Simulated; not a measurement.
## Run report: Zn₁₅CuO₁₆, single-point calculation (part 1 of 2)

Zn₁₅CuO₁₆ (defect cell, 32 atoms in the cell), computed with DFT, PBE, plane waves, PAW, spin-polarised.

The structure derives from a Materials Project entry.

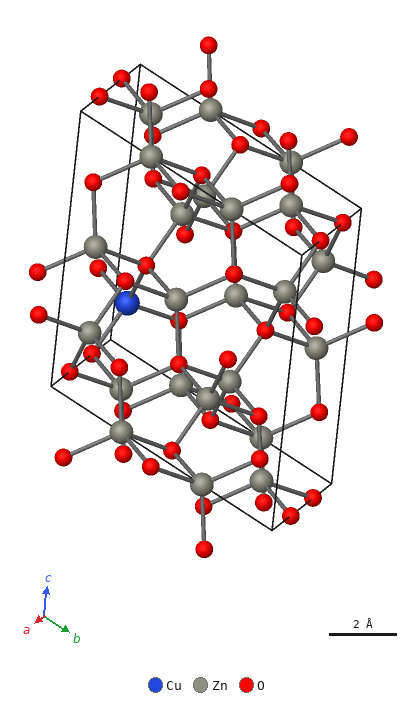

Figure 1. The structure as given in the input (ball-and-stick view of the cell of the calculation, seen slightly off an axis; bonded neighbours outside the cell are drawn too). An atom can appear more than once, as a periodic image.

## Input
```yaml
crystal:
  lattice:
    - [5.6084659216, 5.6084659216, 0.0]
    - [5.6084659216, -5.6084659216, 0.0]
    - [-5.6084659216, 0.0, -6.5582403426]
  atoms:
    - { symbol: Cu, position: [0.3065801376, 0.125, 0.25], spin: 3.0 }
    - { symbol: Zn, position: [0.0591068904, 0.8771102132, 0.7542204264] }
    - { symbol: Zn, position: [0.8091630053, 0.625, 0.25] }
    - { symbol: Zn, position: [0.554886464, 0.3728897868, 0.7457795736] }
    - { symbol: Zn, position: [0.9406665531, 0.125, 0.25] }
    - { symbol: Zn, position: [0.6931185783, 0.8746802103, 0.7493604206] }
    - { symbol: Zn, position: [0.4444446665, 0.625, 0.25] }
    - { symbol: Zn, position: [0.1937581577, 0.3753197897, 0.7506395794] }
    - { symbol: Zn, position: [0.7506733569, 0.4320670559, 0.4993321573] }
    - { symbol: Zn, position: [0.5013411996, 0.1827348986, 0.0006678427] }
    - { symbol: Zn, position: [0.249270111, 0.9315451245, 0.4991974526] }
    - { symbol: Zn, position: [7.26584e-05, 0.6823476719, 0.0008025474] }
    - { symbol: Zn, position: [0.7506733569, 0.0672651014, 0.4993321573] }
    - { symbol: Zn, position: [0.5013411996, 0.8179329441, 0.0006678427] }
    - { symbol: Zn, position: [0.249270111, 0.5676523281, 0.4991974526] }
    - { symbol: Zn, position: [7.26584e-05, 0.3184548755, 0.0008025474] }
    - { symbol: O, position: [0.6271322712, 0.4443220252, 0.25] }
    - { symbol: O, position: [0.3755216369, 0.1933660269, 0.7496710663] }
    - { symbol: O, position: [0.1181850703, 0.9426666257, 0.25] }
    - { symbol: O, position: [0.8758505706, 0.6936949606, 0.7503289337] }
    - { symbol: O, position: [0.6271322712, 0.8056779748, 0.25] }
    - { symbol: O, position: [0.3755216369, 0.5563050394, 0.7496710663] }
    - { symbol: O, position: [0.1181850703, 0.3073333743, 0.25] }
    - { symbol: O, position: [0.8758505706, 0.0566339731, 0.7503289337] }
    - { symbol: O, position: [0.9318536282, 0.2509256495, 0.501851299] }
    - { symbol: O, position: [0.6800023292, -0.0009256495, -0.001851299] }
    - { symbol: O, position: [0.4311367368, 0.7496441273, 0.4992882546] }
    - { symbol: O, position: [0.1818484822, 0.5003558727, 0.0007117454] }
    - { symbol: O, position: [0.5682994218, 0.2477124728, 0.4954249457] }
    - { symbol: O, position: [0.3228744761, 0.0022875272, 0.0045750543] }
    - { symbol: O, position: [0.0697609453, 0.751677584, 0.5033551679] }
    - { symbol: O, position: [0.8164057774, 0.498322416, -0.0033551679] }
  host:
    lattice:
      - [5.6084659216, 0.0, 0.0]
      - [0.0, 5.6084659216, 0.0]
      - [0.0, 0.0, 3.2791201713]
    atoms:
      - { symbol: Zn, position: [0.1816771469, 0.1816771469, 0.5] }
      - { symbol: Zn, position: [0.8183228531, 0.8183228531, 0.5] }
      - { symbol: Zn, position: [0.6816771469, 0.3183228531, 0.0] }
      - { symbol: Zn, position: [0.3183228531, 0.6816771469, 0.0] }
      - { symbol: O, position: [0.8184281469, 0.1815718531, 0.5] }
      - { symbol: O, position: [0.1815718531, 0.8184281469, 0.5] }
      - { symbol: O, position: [0.6815718531, 0.6815718531, 0.0] }
      - { symbol: O, position: [0.3184281469, 0.3184281469, 0.0] }
basis:
  ecutwfc: "58.8 Ry"
  xc_grid: 2
kpoints:
  mp_grid: { grid: [2, 2, 2], shift: [0.0, 0.0, 0.0] }
hamiltonian:
  xc: pbe
scf:
  occupations: { method: methfessel_paxton, width: 0.2 }
output:
  forces: true
  eigenvalues: true
magnetization:
  spin_polarized: true
```

Machine: 4 threads of Intel Xeon @ 2.50GHz (Skylake/Cascade Lake), 32 GiB of memory available, shared host.

Launch command:
```bash
dft run input.yaml --threads 4 --pin off --max-ram 10240MiB --backend cpu --events-out ev --progress --plain --runs-dir out
```

## The program's output
```
Engine: dft, x86_64-unknown-linux-gnu
Pseudopotentials: kind: paw
Pseudopotential: Cu, paw, valence charge 19, recommended cutoff 420 eV (normal), Cu.paw
Pseudopotential: Zn, paw, valence charge 12, recommended cutoff 420 eV (normal), Zn.paw
Pseudopotential: O, paw, valence charge 6, recommended cutoff 420 eV (normal), O.paw
Functional definition: PBE
  parameter kappa = 0.804
  parameter beta = 0.06672455060314922
  exchange = pbe_x(kappa = kappa, mu = beta*pi^2/3)
  correlation = pbe_c(beta = beta)
Crystal: 32 atoms, lattice volume = 412.577 Å³
Basis set: ecut = 800.0147556320471 eV, 21187 PW (Γ), exchange–correlation on 150×150×160 points (8 copies of the dense FFT grid, shifted against one another)
Bands: 181, of which v1, the nominal top of the filled ones, is band 148 counted from 1 (147 counted from 0)
Symmetry: 4 space group operations
Space group: Imm2 (ITA 44), of the structure as read, at distance tolerance 7.4e-5 Å
Magnetic group: BNS 44.229 (UNI 327), of the structure as read, at distance tolerance 7.4e-5 Å
k-points: 5 of 8
Non-local potential: Cu, projectors of the file, l = 0: 3, l = 1: 2, l = 2: 3, l = 3: 1
Non-local potential: Zn, projectors of the file, l = 0: 2, l = 1: 2, l = 2: 3, l = 3: 1
Non-local potential: O, projectors of the file, l = 0: 2, l = 1: 2, l = 2: 1
PAW form: soft (Blöchl's): semilocal exchange-correlation on the pseudo side does not see the compensation charge
PAW one-centre angular grid: Cu, 590 points (default); XC on 64 Gauss nodes
PAW one-centre angular grid: Zn, 590 points (default); XC on 64 Gauss nodes
PAW one-centre angular grid: O, 110 points (default); XC on 64 Gauss nodes
Initial density: superposition of atomic densities (chi_scale 0.1, normalization cell, long waves kept (reshape's long-wave potential 0.02 eV rms))
Starting moments: Σ|m| = 3 μB on 1 of 32 sites
Initial wavefunctions: pseudopotential atomic-orbital guess
Functional: x = pbe(κ = 0.804, μ = 0.2195149727645171), c = pbe(β = 0.06672455060314922)
SCF iter   1: F=—  HF=-65498.239157 eV  |F-HF|=—  |Δ(HF+E_count)|=         —  Δρ=7.19e-2 (↑7.19e-2 ↓6.22e-2)  dr2=2.17e1  dr2_m=8.17e0  M=1.239 μB ∫|m|=1.275 μB  β_m=0.30  ethr=3.10e-3  ⟨swp⟩=7.2  Hψ=8246  notcnv=0  defer=4
preconditioner: auto → Kerker (q_TF=auto, 2.580 Å⁻¹)  [metal: Δε(μ)=0.013 eV  Ē_g=13.465 eV  σ=0.200 eV  W_gap=0.06  n_scr=128 (ndim 8)  ℏωp=31.0 eV  f_vac=0.016  D(μ)=10.20/eV (n_scr^D=60)]
spin=Collinear: Kerker preconditioning applied to the charge; magnetization (m = ρ↑ − ρ↓) channel mixes plain (no charge-response kernel on spin).
SCF iter   2: F=—  HF=-65494.301210 eV  |F-HF|=—  |Δ(HF+E_count)|=    3.94e0  S|Δr|=    0.00e0  Δρ=5.17e-2 (↑4.62e-2 ↓5.17e-2)  dr2=7.73e0  dr2_m=6.20e0  M=0.997 μB ∫|m|=1.043 μB  β_m=0.30  ethr=3.10e-3  ⟨swp⟩=3.0  Hψ=3473  notcnv=0  defer=248
SCF iter   3: F=—  HF=-65492.704868 eV  |F-HF|=—  |Δ(HF+E_count)|=    1.60e0  S|Δr|=    0.00e0  Δρ=3.37e-2 (↑3.37e-2 ↓1.36e-2)  dr2=3.35e0  dr2_m=1.66e0  M=1.259 μB ∫|m|=1.300 μB  β_m=0.30  ethr=2.62e-3  ⟨swp⟩=2.1  Hψ=3356  notcnv=0  defer=248
SCF iter   4: F=—  HF=-65492.282264 eV  |F-HF|=—  |Δ(HF+E_count)|=   4.23e-1  S|Δr|=    0.00e0  Δρ=2.46e-2 (↑2.29e-2 ↓2.46e-2)  dr2=6.29e-1  dr2_m=2.01e0  M=0.991 μB ∫|m|=1.039 μB  β_m=0.30  ethr=1.14e-3  ⟨swp⟩=2.0  Hψ=1913  notcnv=0  defer=248
SCF iter   5: F=—  HF=-65492.391031 eV  |F-HF|=—  |Δ(HF+E_count)|=   1.09e-1  S|Δr|=    0.00e0  Δρ=1.84e-2 (↑1.72e-2 ↓1.84e-2)  dr2=1.88e-1  dr2_m=1.10e0  M=0.993 μB ∫|m|=1.041 μB  β_m=0.30  ethr=2.13e-4  ⟨swp⟩=2.0  Hψ=3444  notcnv=0  defer=248
SCF iter   6: F=—  HF=-65492.506050 eV  |F-HF|=—  |Δ(HF+E_count)|=   1.15e-1  S|Δr|=    0.00e0  Δρ=1.53e-2 (↑1.20e-2 ↓1.53e-2)  dr2=1.42e-1  dr2_m=6.60e-1  M=1.000 μB ∫|m|=1.050 μB  β_m=0.30  ethr=6.36e-5  ⟨swp⟩=2.5  Hψ=2851  notcnv=0  defer=248
SCF iter   7: F=—  HF=-65492.489329 eV  |F-HF|=—  |Δ(HF+E_count)|=   1.67e-2  S|Δr|=    0.00e0  Δρ=1.05e-2 (↑8.49e-3 ↓1.05e-2)  dr2=3.10e-2  dr2_m=3.37e-1  M=1.004 μB ∫|m|=1.056 μB  β_m=0.30  ethr=4.80e-5  ⟨swp⟩=2.2  Hψ=2983  notcnv=0  defer=248
SCF iter   8: F=—  HF=-65492.523300 eV  |F-HF|=—  |Δ(HF+E_count)|=   3.40e-2  S|Δr|=    0.00e0  Δρ=7.42e-3 (↑6.15e-3 ↓7.42e-3)  dr2=1.72e-2  dr2_m=1.72e-1  M=1.005 μB ∫|m|=1.056 μB  β_m=0.30  ethr=1.05e-5  ⟨swp⟩=1.5  Hψ=2292  notcnv=0  defer=248
Mixer restart at iter 8: flushing history
spin-set hold released at iteration 8 (site moments contracting): the magnetisation degrees of freedom join the quasi-Newton model from the next iteration; the mixer history was flushed
SCF iter   9: F=—  HF=-65492.535371 eV  |F-HF|=—  |Δ(HF+E_count)|=   1.21e-2  S|Δr|=    0.00e0  Δρ=4.78e-3 (↑4.65e-3 ↓4.78e-3)  dr2=6.32e-3  dr2_m=8.29e-2  M=1.005 μB ∫|m|=1.061 μB  β_m=0.64  ethr=5.83e-6  ⟨swp⟩=1.9  Hψ=2463  notcnv=0  defer=248
SCF iter  10: F=—  HF=-65492.561717 eV  |F-HF|=—  |Δ(HF+E_count)|=   2.63e-2  S|Δr|=    0.00e0  Δρ=3.26e-3 (↑8.18e-4 ↓3.26e-3)  dr2=5.15e-2  dr2_m=6.35e-3  M=1.036 μB ∫|m|=1.092 μB  β_m=0.47  ethr=2.14e-6  ⟨swp⟩=2.0  Hψ=3152  notcnv=0  defer=248
SCF iter  11: F=—  HF=-65492.553379 eV  |F-HF|=—  |Δ(HF+E_count)|=   8.34e-3  S|Δr|=    0.00e0  Δρ=6.19e-4 (↑3.25e-4 ↓6.19e-4)  dr2=1.92e-3  dr2_m=2.97e-4  M=1.019 μB ∫|m|=1.081 μB  β_m=0.74  ethr=2.14e-6  ⟨swp⟩=2.0  Hψ=3090  notcnv=0  defer=248
SCF iter  12: F=—  HF=-65492.553682 eV  |F-HF|=—  |Δ(HF+E_count)|=   3.03e-4  S|Δr|=    0.00e0  Δρ=1.82e-4 (↑1.47e-4 ↓1.82e-4)  dr2=5.29e-4  dr2_m=9.43e-6  M=1.018 μB ∫|m|=1.081 μB  β_m=0.83  ethr=6.50e-7  ⟨swp⟩=2.0  Hψ=3185  notcnv=0  defer=248
SCF iter  13: F=—  HF=-65492.553822 eV  |F-HF|=—  |Δ(HF+E_count)|=   1.40e-4  S|Δr|=    0.00e0  Δρ=1.26e-4 (↑1.18e-4 ↓1.26e-4)  dr2=2.83e-4  dr2_m=9.64e-7  M=1.017 μB ∫|m|=1.081 μB  β_m=0.68  ethr=1.79e-7  ⟨swp⟩=2.0  Hψ=2941  notcnv=0  defer=248
SCF iter  14: F=—  HF=-65492.553748 eV  |F-HF|=—  |Δ(HF+E_count)|=   7.42e-5  S|Δr|=    0.00e0  Δρ=6.78e-5 (↑4.94e-5 ↓6.78e-5)  dr2=1.16e-4  dr2_m=1.17e-6  M=1.018 μB ∫|m|=1.082 μB  β_m=0.84  ethr=9.58e-8  ⟨swp⟩=2.0  Hψ=2840  notcnv=0  defer=248
SCF iter  15: F=—  HF=-65492.553773 eV  |F-HF|=—  |Δ(HF+E_count)|=   2.47e-5  S|Δr|=    0.00e0  Δρ=9.67e-5 (↑4.13e-5 ↓9.67e-5)  dr2=8.61e-5  dr2_m=3.67e-6  M=1.018 μB ∫|m|=1.082 μB  β_m=0.81  ethr=3.93e-8  ⟨swp⟩=2.0  Hψ=3021  notcnv=0  defer=248
SCF iter  16: F=—  HF=-65492.554151 eV  |F-HF|=—  |Δ(HF+E_count)|=   3.78e-4  S|Δr|=    0.00e0  Δρ=3.19e-5 (↑2.01e-5 ↓3.19e-5)  dr2=1.23e-5  dr2_m=2.95e-7  M=1.018 μB ∫|m|=1.082 μB  β_m=0.70  ethr=2.92e-8  ⟨swp⟩=2.0  Hψ=2286  notcnv=0  defer=248
SCF iter  17: F=—  HF=-65492.554149 eV  |F-HF|=—  |Δ(HF+E_count)|=   1.75e-6  S|Δr|=    0.00e0  Δρ=1.36e-5 (↑9.15e-6 ↓1.36e-5)  dr2=2.12e-6  dr2_m=1.02e-7  M=1.017 μB ∫|m|=1.081 μB  β_m=0.85  ethr=4.19e-9  ⟨swp⟩=2.0  Hψ=3042  notcnv=0  defer=248
SCF iter  18: F=—  HF=-65492.554150 eV  |F-HF|=—  |Δ(HF+E_count)|=   7.97e-7  S|Δr|=    0.00e0  Δρ=1.07e-5 (↑7.65e-6 ↓1.07e-5)  dr2=1.37e-6  dr2_m=3.72e-8  M=1.017 μB ∫|m|=1.081 μB  β_m=0.74  ethr=7.18e-10  ⟨swp⟩=2.0  Hψ=3009  notcnv=0  defer=248
SCF iter  19: F=—  HF=-65492.554150 eV  |F-HF|=—  |Δ(HF+E_count)|=   8.52e-8  S|Δr|=    0.00e0  Δρ=8.53e-6 (↑5.49e-6 ↓8.53e-6)  dr2=7.66e-7  dr2_m=1.83e-8  M=1.017 μB ∫|m|=1.081 μB  β_m=0.66  ethr=4.63e-10  ⟨swp⟩=2.0  Hψ=3042  notcnv=0  defer=248
SCF iter  20: F=—  HF=-65492.554150 eV  |F-HF|=—  |Δ(HF+E_count)|=   8.09e-8  S|Δr|=    0.00e0  Δρ=6.62e-6 (↑2.92e-6 ↓6.62e-6)  dr2=3.60e-7  dr2_m=1.84e-8  M=1.017 μB ∫|m|=1.081 μB  β_m=0.83  ethr=2.60e-10  ⟨swp⟩=2.5  Hψ=2727  notcnv=0  defer=248
SCF iter  21: F=-65492.554150 eV  HF=-65492.554150 eV  |F-HF|=1.24e-7  |Δ(HF+E_count)|=   4.37e-8  S|Δr|=    0.00e0  Δρ=3.10e-6 (↑2.18e-6 ↓3.10e-6)  dr2=9.59e-8  dr2_m=2.31e-9  M=1.017 μB ∫|m|=1.081 μB  ethr=3.39e-11  ⟨swp⟩=11.0  Hψ=11720  notcnv=0
SCF 1 converged in 21 iterations: F = -65492.554150 eV  dr2 = 9.59e-8
  greatest PAW one-centre occupation: 1.000 electrons in one spin orbital (limit 2), on the Cu atom at site 0 (counted from 0), in its partial waves of l = 0
```

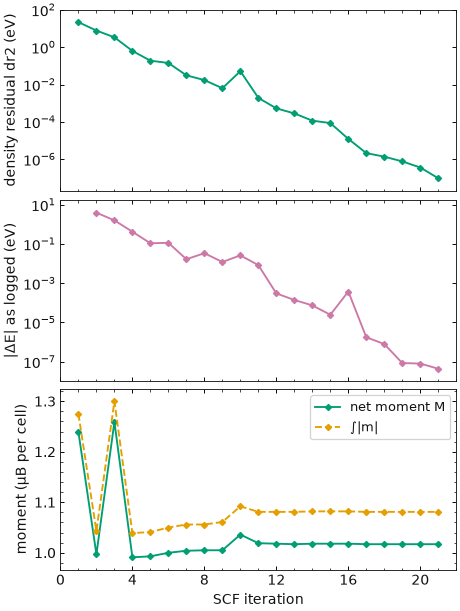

Figure 2. Convergence of the self-consistent field: density residual dr2, size of the energy change and magnetic moment against the SCF iteration. The residual comes down, with one marked jump up, by a factor of about 8, at step 10. The net moment goes from 1.2 to 1.0 μB per cell.

```
this state was not tested for a lower state beside it, because cold or Methfessel-Paxton smearing, or corrected tetrahedra, fill the levels in a way that the test cannot read (fill_not_monotonic; see scf.lower_state_search)
SCF converged after 21 iterations
Magnetization: 1.0174 μB (148.0087 up, 146.9913 down)
Absolute magnetization: 1.0794 μB (∫|ρ↑−ρ↓|, with the PAW one-centre terms)
Spin contamination: 0.0019 ħ² per cell (⟨S²⟩ above its minimum at these occupations)
Per-site moments (μB) at R_I (Å): [(0.563723212936513, 0.8047735237231811), (0.008830762101911903, 0.8116780160132404), (0.0014746670501230624, 0.8134789527279134), (0.008830762101912209, 0.8116780160132406), (0.0011596091321697903, 0.8115052339093591), (0.0006764354871791949, 0.8095652586174601), (0.0005477073033063987, 0.8114929092168164), (0.0006764354871792787, 0.8095652586174601), (0.0036124733588672672, 0.8097288928672266), (0.003612473358867283, 0.8097288928672265), (0.004186014259134828, 0.8075281092579472), (0.004186014259134629, 0.8075281092579472), (0.003612473358867105, 0.8097288928672264), (0.003612473358867221, 0.8097288928672259), (0.004186014259134534, 0.807528109257947), (0.004186014259134781, 0.8075281092579472), (0.0019302761306783593, 0.8097288928672265), (0.00551123774831297, 0.8116939717263922), (0.052831815079688066, 0.8075281092579472), (0.005511237748312814, 0.8116939717263926), (0.0019302761306784278, 0.8097288928672259), (0.005511237748312877, 0.8116939717263926), (0.05283181507968824, 0.807528109257947), (0.005511237748313114, 0.8116939717263925), (0.002576860628619375, 0.8095652586174601), (0.0025768606286195603, 0.8095652586174601), (0.001685187287865513, 0.8114335632912214), (0.0016851872878656962, 0.8114335632912214), (0.08891508466106601, 0.8047735237231813), (0.0889150846610658, 0.8047735237231811), (0.015289566830636281, 0.8116780160132404), (0.015289566830636335, 0.8116780160132406)]
Free energy (F): -65492.554150 eV
Harris-Foulkes:  -65492.554150 eV  (|F-HF|=1.24e-7)
Internal energy: -65492.532513 eV  (E = F + TS)
E sigma→0 (E₀):  -65492.548740 eV
Entropy (-TS):   -0.021637 eV (-0.676 meV/atom)
Fermi energy:    6.789742 eV
Step filling:    the computed levels leave a gap of 0.0426 eV = 0.2 smearing widths at the electron count; against every level under it full and every level over it empty, smearing changes F+E_penalty+E_count by -4.890 meV and its σ→0 estimate by +0.519 meV
--- Per-component energies (eV) ---
  E_band       = -280.299761
  E_kinetic    = 5038.751261
  E_local      = -37513.334760  (includes V_loc(G=0)·N_el)
  E_nonlocal   = 10465.142121
  E_hartree    = 15598.878420
  E_xc         = -3303.448274
  E_vxc        = -2370.466051  (∫ρ·V_xc dr)
  E_paw        = -31681.806760  (= ΣΔE_a)
  E_vpaw       = -7098.158611  (= ΣTr[D̂ρ^β])
  E_aug_tail   = 0.002967  (compensation charges beyond the density's cutoff)
  E_ewald      = -24096.717488
  E_smearing   = -0.021637  (= −TS)
  E_closure    = -0.000000  (closes the sum)
  Σ components = -65492.554150   (vs F -65492.554150, Δ=0.00e0)
```

The run behind this (32 atoms in its input) needed 58 s of wall time on 4 threads of Intel Xeon Platinum 8259CL (Skylake/Cascade Lake). The machine was shared, and the program was a development build.
